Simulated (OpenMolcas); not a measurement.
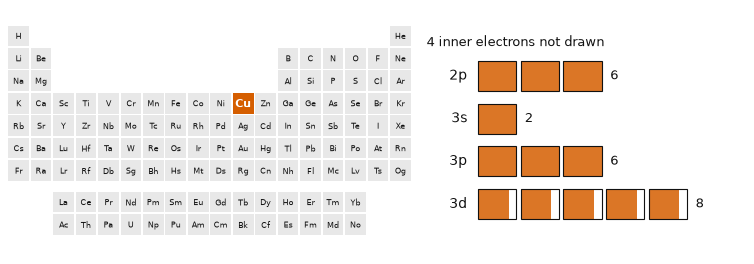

Fig. 1: Left, the place of copper in the periodic table; right, the outer shells of the leading configuration of the lowest level: a box for each of the 2l + 1 orbitals, shaded by the share of the shell that is filled, with the electron count at the right.

## Run report: Cu³⁺, multiconfigurational calculation

- system: Cu³⁺, among 6 point charges of −2 e at 1.9 Å, tetragonal octahedron (D4h), axial distortion 1.05, whose field is part of the energies.
- method: state-averaged CASSCF, active space 8 electrons in the shell 3d, basis ANO-RCC-VDZP, DKH2 scalar Hamiltonian, spin-orbit coupling by RASSI with atomic mean-field integrals (OpenMolcas)

## Input file
```
&GATEWAY
Coord
1

Cu 0.0 0.0 0.0
Basis=ANO-RCC-VDZP
Group=XYZ
NoMove
AngMom=0.0 0.0 0.0
AMFI
XField
3 Angstrom 0
1.900000 0.000000 0.000000 -2.000000
0.000000 1.900000 0.000000 -2.000000
0.000000 0.000000 1.995000 -2.000000
&SEWARD
&RASSCF
FileOrb=start.orb
Symmetry=1
Spin=3
nActEl=8 0 0
Inactive=3 6
Ras2=5 0
CIRoot=10 10 1
SDav=10
CIMx=300
Iter=120 100
PrWF=0.3
OrbListing=Nothing
MaxOrb=0
>>> COPY $Project.JobIph JOB001
&RASSCF
FileOrb=start.orb
Symmetry=1
Spin=1
nActEl=8 0 0
Inactive=3 6
Ras2=5 0
CIRoot=15 15 1
SDav=15
CIMx=300
Iter=120 100
PrWF=0.3
OrbListing=Nothing
MaxOrb=0
>>> COPY $Project.JobIph JOB002
&RASSI
NrOfJobIphs=2 10 15
1 2 3 4 5 6 7 8 9 10
1 2 3 4 5 6 7 8 9 10 11 12 13 14 15
IphNames
JOB001
JOB002
EJob
SpinOrbit
DIPRint=1.0
SOCoupling=1000.0
Subsets=2
Property=9
'ANGMOM' 1 'ANGMOM' 2 'ANGMOM' 3 'MLTPL  1' 1 'MLTPL  1' 2 'MLTPL  1' 3
'AMFI' 1 'AMFI' 2 'AMFI' 3
SOProperty=3
'ANGMOM' 1 'ANGMOM' 2 'ANGMOM' 3
```

The file start.orb holds starting orbitals from an earlier step. A driver script formed the levels outside the program, from RASSI's spin-orbit matrix and the active-space energies, averaged over the components of each term or state.

Run as:
```bash
OMP_NUM_THREADS=1 MOLCAS_MEM=1689 MOLCAS_PROJECT=a pymolcas a.inp > a.log  # once for each step of the input, in one work folder
```

## Log (extracts)
```
--- SEWARD ---
Basis set label: CU.ANO-RCC...5S4P2D1F.

      Electronic valence basis set:
      ------------------
      Associated Effective Charge  29.000000 au
      Associated Actual Charge     29.000000 au
      Nuclear Model: Point charge

      Shell  nPrim  nBasis  Cartesian Spherical Contaminant
         s      21       5        X
         p      15       4        X
         d      10       2                 X
         f       6       1                 X
                  Relativistic Douglas-Kroll-Hess integrals:
                    - DKH order of Hamiltonian: 2
                    - DKH order of Properties : 0
                  Atomic mean-field integrals
--- RASSCF ---
Wave function specifications:
      -----------------------------

      Number of closed shell electrons          18
      Number of electrons in active shells       8
      Max number of holes in RAS1 space          0
      Max nr of electrons in RAS3 space          0
      Number of inactive orbitals                9
      Number of active orbitals                  5
      Number of secondary orbitals              20
      Spin quantum number                      1.0
      State symmetry                             1
Orbital specifications:
      -----------------------

      Symmetry species                           1   2
                                                ag  au
      Frozen orbitals                            0   0
      Inactive orbitals                          3   6
      Active orbitals                            5   0
      RAS1 orbitals                              0   0
      RAS2 orbitals                              5   0
      RAS3 orbitals                              0   0
      Secondary orbitals                         7  13
      Deleted orbitals                           0   0
      Number of basis functions                 15  19
      Number of CSFs                            10
      Number of root(s) required                10
      Iter CI   SX   CI       RASSCF       Energy    max ROT     max BLB   max BLB  Level Ln srch  Step   QN
          iter iter root      energy       change     param      element    value   shift minimum  type update
 Nr of preliminary CI iterations:   1
      Total energies have been shifted. Add                -1000.00 au
        1   1    6    0  -660.34317017    0.00E+00  -1.53E-01*   8  15 1  7.88E-01*  0.00   0.00    SX    NO
        2   1    7    0  -660.64453852   -3.01E-01* -7.59E-02    6  12 2  4.85E-01*  0.25   0.00    SX    NO
        3   1    7    0  -660.70957944   -6.50E-02*  5.53E-02    5  11 2 -2.48E-01*  0.00   0.00    SX    NO
        4   1    7    0  -660.72680830   -1.72E-02* -4.31E-02    6  12 2  1.98E-01*  0.13   0.00    SX    NO
        5   1    7    0  -660.73827873   -1.15E-02* -1.70E-02    4  10 2 -1.50E-01*  0.00   0.57    LS   YES
        6   1    6    0  -660.75342485   -1.51E-02*  1.61E-03    5  11 2 -1.15E-02*  0.01   1.08    QN   YES
        7   1    5    0  -660.75351734   -9.25E-05*  8.57E-05    7  14 1 -3.54E-04*  0.02   0.98    QN   YES
        8   1    4    0  -660.75351745   -1.09E-07* -2.88E-05    8  15 1  4.97E-05   0.02   1.20    QN   YES
        9   1    3    0  -660.75351745   -5.20E-09   1.81E-06    6  13 1  5.54E-06   0.02   1.04    QN   YES
      Convergence after  9 iterations
       10   1    3    0  -660.75351745   -2.25E-11   1.81E-06    7  14 1  4.99E-07   0.02   1.04    QN   YES
      Natural orbitals and occupation numbers for root  1
      sym 1:   2.000000   2.000000   1.000000   2.000000   1.000000
      Natural orbitals and occupation numbers for root  2
      sym 1:   1.816421   1.816421   2.000000   1.183579   1.183579
      Natural orbitals and occupation numbers for root  3
      sym 1:   2.000000   1.183579   1.816421   1.816421   1.183579
::    RASSCF root number  1 Total energy:  -1660.80150219
::    RASSCF root number  2 Total energy:  -1660.78738889
::    RASSCF root number  3 Total energy:  -1660.78738889
::    RASSCF root number  4 Total energy:  -1660.78565686
::    RASSCF root number  5 Total energy:  -1660.77498864
::    RASSCF root number  6 Total energy:  -1660.77498864
::    RASSCF root number  7 Total energy:  -1660.77461216
::    RASSCF root number  8 Total energy:  -1660.68712225
::    RASSCF root number  9 Total energy:  -1660.68076302
::    RASSCF root number 10 Total energy:  -1660.68076302
--- RASSCF ---
Wave function specifications:
      -----------------------------

      Number of closed shell electrons          18
      Number of electrons in active shells       8
      Max number of holes in RAS1 space          0
      Max nr of electrons in RAS3 space          0
      Number of inactive orbitals                9
      Number of active orbitals                  5
      Number of secondary orbitals              20
      Spin quantum number                      0.0
      State symmetry                             1
Orbital specifications:
      -----------------------

      Symmetry species                           1   2
                                                ag  au
      Frozen orbitals                            0   0
      Inactive orbitals                          3   6
      Active orbitals                            5   0
      RAS1 orbitals                              0   0
      RAS2 orbitals                              5   0
      RAS3 orbitals                              0   0
      Secondary orbitals                         7  13
      Deleted orbitals                           0   0
      Number of basis functions                 15  19
      Number of CSFs                            15
      Number of root(s) required                15
      Iter CI   SX   CI       RASSCF       Energy    max ROT     max BLB   max BLB  Level Ln srch  Step   QN
          iter iter root      energy       change     param      element    value   shift minimum  type update
 Nr of preliminary CI iterations:   1
      Total energies have been shifted. Add                -1000.00 au
        1   1    5    0  -660.65687486    0.00E+00   3.27E-03    8  15 1 -1.31E-02*  0.02   0.00    SX    NO
        2   1    6    0  -660.65695410   -7.92E-05* -1.95E-03    6  10 2 -1.10E-02*  0.00   0.00    SX    NO
        3   1    5    0  -660.65697306   -1.90E-05* -1.77E-03    6  10 2  7.67E-03*  0.01   0.00    SX    NO
        4   1    5    0  -660.65698614   -1.31E-05* -1.47E-03    6  10 2 -6.70E-03*  0.01   0.00    SX    NO
        5   1    5    0  -660.65699516   -9.02E-06*  6.72E-04    6  10 2  5.62E-03*  0.01   0.54    LS   YES
        6   1    4    0  -660.65701780   -2.26E-05* -4.08E-06    8  15 1 -2.38E-05   0.01   1.00    QN   YES
        7   1    3    0  -660.65701780   -5.28E-10   3.77E-07    5  11 2 -3.62E-06   0.01   1.09    QN   YES
      Convergence after  7 iterations
        8   1    3    0  -660.65701780   -7.50E-12   3.77E-07    5  11 2 -2.79E-07   0.01   1.09    QN   YES
      Natural orbitals and occupation numbers for root  1
      sym 1:   1.355063   1.913892   1.738687   1.913892   1.078465
      Natural orbitals and occupation numbers for root  2
      sym 1:   1.190604   1.809396   2.000000   1.809396   1.190604
      Natural orbitals and occupation numbers for root  3
      sym 1:   1.636855   1.363145   2.000000   1.636855   1.363145
::    RASSCF root number  1 Total energy:  -1660.71005264
::    RASSCF root number  2 Total energy:  -1660.70784827
::    RASSCF root number  3 Total energy:  -1660.69957419
::    RASSCF root number  4 Total energy:  -1660.69957419
::    RASSCF root number  5 Total energy:  -1660.69682481
::    RASSCF root number  6 Total energy:  -1660.66347728
::    RASSCF root number  7 Total energy:  -1660.66251664
::    RASSCF root number  8 Total energy:  -1660.65407485
::    RASSCF root number  9 Total energy:  -1660.65407485
::    RASSCF root number 10 Total energy:  -1660.65097151
::    RASSCF root number 11 Total energy:  -1660.64923503
::    RASSCF root number 12 Total energy:  -1660.64875731
::    RASSCF root number 13 Total energy:  -1660.64875731
::    RASSCF root number 14 Total energy:  -1660.64603360
::    RASSCF root number 15 Total energy:  -1660.46349454
--- RASSI ---
SPIN-FREE ENERGIES:
  (Shifted by EMIN (a.u.) =      -1660.8015021869)

 SF State       Relative EMIN(au)   Rel lowest level(eV)    D:o, cm**(-1)      L_eff

     1             0.0000000000        0.0000000000              0.0000         3.0
     2             0.0141133001        0.3840424599           3097.5113         3.0
     3             0.0141133001        0.3840424599           3097.5113         3.0
     4             0.0158453307        0.4311734148           3477.6481         3.0
     5             0.0265135484        0.7214704052           5819.0513         3.0
     6             0.0265135484        0.7214704052           5819.0513         3.0
     7             0.0268900270        0.7317149108           5901.6788         3.0
    11             0.0914495432        2.4884688413          20070.8548         2.2
    12             0.0936539193        2.5484529726          20554.6594         2.2
    13             0.1019279954        2.7736020518          22370.6092         2.1
    14             0.1019279954        2.7736020518          22370.6092         2.1
    15             0.1046773784        2.8484165756          22974.0290         2.1
     8             0.1143799369        3.1124366415          25103.4945         1.0
    10             0.1207391669        3.2854801063          26499.1842         1.0
     9             0.1207391669        3.2854801063          26499.1842         1.0
    16             0.1380249023        3.7558489277          30292.9645         4.0
    17             0.1389855489        3.7819894530          30503.8021         3.9
    18             0.1474273414        4.0117023310          32356.5614         4.0
    19             0.1474273414        4.0117023310          32356.5614         4.0
    20             0.1505306738        4.0961483078          33037.6642         4.0
    21             0.1522671526        4.1434003020          33418.7772         3.9
    22             0.1527448731        4.1563997393          33523.6247         4.0
    23             0.1527448731        4.1563997393          33523.6247         4.0
    24             0.1554685855        4.2305157284          34121.4105         4.0
    25             0.3380076462        9.1976566137          74184.1035         0.1
     Dipole printing threshold changed to   1.00000000E+00
Eigenvalues of complex Hamiltonian:
   -----------------------------------
  (Shifted by EMIN (a.u.) =      -1660.8015021869)

 SO State       Relative EMIN(au)   Rel lowest level(eV)    D:o, cm**(-1)     J-value

     1            -0.0022754749        0.0000000000              0.0000         3.2
     2            -0.0022723923        0.0000838826              0.6766         2.8
     3            -0.0022723923        0.0000838826              0.6766         2.8
     4             0.0095873620        0.3228042375           2603.5918         2.4
     5             0.0104558030        0.3464357207           2794.1925         1.9
     6             0.0118129744        0.3833662374           3092.0572         3.4
     7             0.0127344076        0.4084397117           3294.2884         3.2
     8             0.0127344076        0.4084397117           3294.2884         3.2
     9             0.0162942607        0.5053082496           4075.5859         2.3
    10             0.0162942607        0.5053082496           4075.5859         2.3
    11             0.0168074951        0.5192740688           4188.2278         2.2
    12             0.0168172984        0.5195408306           4190.3794         2.4
    13             0.0201130460        0.6092226910           4913.7124         3.4
    14             0.0245534300        0.7300516954           5888.2640         2.7
    15             0.0245534300        0.7300516954           5888.2640         2.7
    16             0.0257536199        0.7627105245           6151.6752         2.8
    17             0.0297449772        0.8713208912           7027.6769         1.9
    18             0.0312407160        0.9120220168           7355.9536         1.4
    19             0.0312484086        0.9122313424           7357.6420         2.1
    20             0.0312484086        0.9122313424           7357.6420         2.1
    21             0.0324309310        0.9444094163           7617.1756         2.0
    22             0.0908723242        2.5346807409          20443.5789         2.0
    23             0.0930770482        2.5946743370          20927.4599         1.3
    24             0.0997615033        2.7765676267          22394.5282         1.8
    25             0.0997615033        2.7765676267          22394.5282         1.8
    26             0.1026006286        2.8538241601          23017.6442         1.1
    27             0.1145930108        3.1801535043          25649.6678         1.9
    28             0.1158873860        3.2153752475          25933.7503         1.5
    29             0.1158873860        3.2153752475          25933.7503         1.5
    30             0.1198180386        3.3223337556          26796.4289         1.0
    31             0.1211331286        3.3581191761          27085.0578         1.0
    32             0.1219065998        3.3791663995          27254.8151         1.1
    33             0.1219065998        3.3791663995          27254.8151         1.1
    34             0.1228800249        3.4056546470          27468.4572         1.0
    35             0.1234634102        3.4215293700          27596.4955         0.5
    36             0.1381759438        3.8218778044          30825.5234         1.6
    37             0.1392101757        3.8500206883          31052.5110         2.0
    38             0.1475848760        4.0779078932          32890.5453         3.5
    39             0.1475848760        4.0779078932          32890.5453         3.5
    40             0.1506920007        4.1624570622          33572.4803         3.7
    41             0.1524918685        4.2114339591          33967.5056         3.4
Weights of the five most important spin-orbit-free states for each spin-orbit state.

 SO State  Total energy (au)           Spin-free states, spin, and weights
 -------------------------------------------------------------------------------------------------------
    1        -0.002275       1 1.0  0.8892    2 1.0  0.0522    3 1.0  0.0522    6 1.0  0.0027    5 1.0  0.0027
    2        -0.002272       1 1.0  0.8879    4 1.0  0.0492    3 1.0  0.0477    2 1.0  0.0132    7 1.0  0.0010
    3        -0.002272       1 1.0  0.8879    4 1.0  0.0492    2 1.0  0.0477    3 1.0  0.0132    7 1.0  0.0010
    4         0.009587       3 1.0  0.4549    2 1.0  0.4549    7 1.0  0.0505    5 1.0  0.0191    6 1.0  0.0191
    5         0.010456       3 1.0  0.4544    2 1.0  0.4544    5 1.0  0.0451    6 1.0  0.0451   16 0.0  0.0009
    6         0.011813       4 1.0  0.5514    2 1.0  0.1428    3 1.0  0.1428    6 1.0  0.0805    5 1.0  0.0805
    7         0.012734       2 1.0  0.5102    4 1.0  0.3125    7 1.0  0.0686    5 1.0  0.0567    3 1.0  0.0418
    8         0.012734       3 1.0  0.5102    4 1.0  0.3125    7 1.0  0.0686    6 1.0  0.0567    2 1.0  0.0418
    9         0.016294       4 1.0  0.5000    3 1.0  0.1612    2 1.0  0.1530    1 1.0  0.1018    6 1.0  0.0376
   10         0.016294       4 1.0  0.5000    2 1.0  0.1612    3 1.0  0.1530    1 1.0  0.1018    5 1.0  0.0376
   11         0.016807       2 1.0  0.4008    3 1.0  0.4008    1 1.0  0.1084    5 1.0  0.0436    6 1.0  0.0436
   12         0.016817       4 1.0  0.3392    2 1.0  0.3303    3 1.0  0.3303   12 0.0  0.0001   21 0.0  0.0000
```

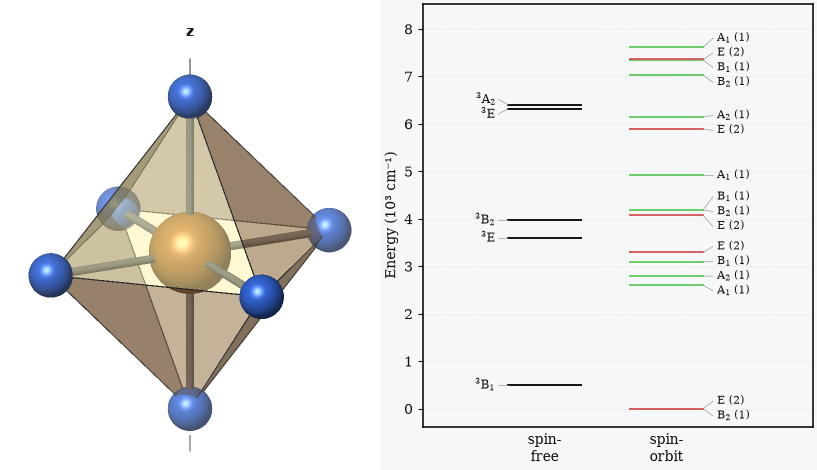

Fig. 2: Cu³⁺ (3d⁸) among 6 point charges of −2 e at 1.9 Å, arranged as: tetragonal octahedron (D4h), axial distortion 1.05, with its levels. Labels give the representation in O, Td, D4 or D3 as the site allows (double group for half-integer spin) where it could be assigned and, in brackets, the degeneracy; spin-free states, where drawn, share the zero of the spin-orbit levels. The ground level is B₂, non-degenerate, 100 % from states of spin multiplicity 3. The next level lies at 0.68 cm⁻¹ (E). The lowest spin-free state is ³B₁, from the free-ion F term; of the same spin there follow at 3,100 cm⁻¹ (³E), 3,480 cm⁻¹ (³B₂) and 5,820 cm⁻¹ (³E) above it.

## Key numbers

- outcome: converged
- energy of the lowest spin-free term: −1660.80150 hartree
- energy of the lowest spin-orbit level: −1660.80378 hartree
- largest spread among components of a term: 0.0 cm⁻¹
- hardware: 1 thread of Intel Xeon (Granite Rapids), 64 GiB of memory available, shared host
- wall time: 3.3 s

## Remarks

Without dynamic correlation the splittings between terms come out too large, often by 20 to 50 %. To bear in mind: point charges lack covalency, field too small at true ligand charges.
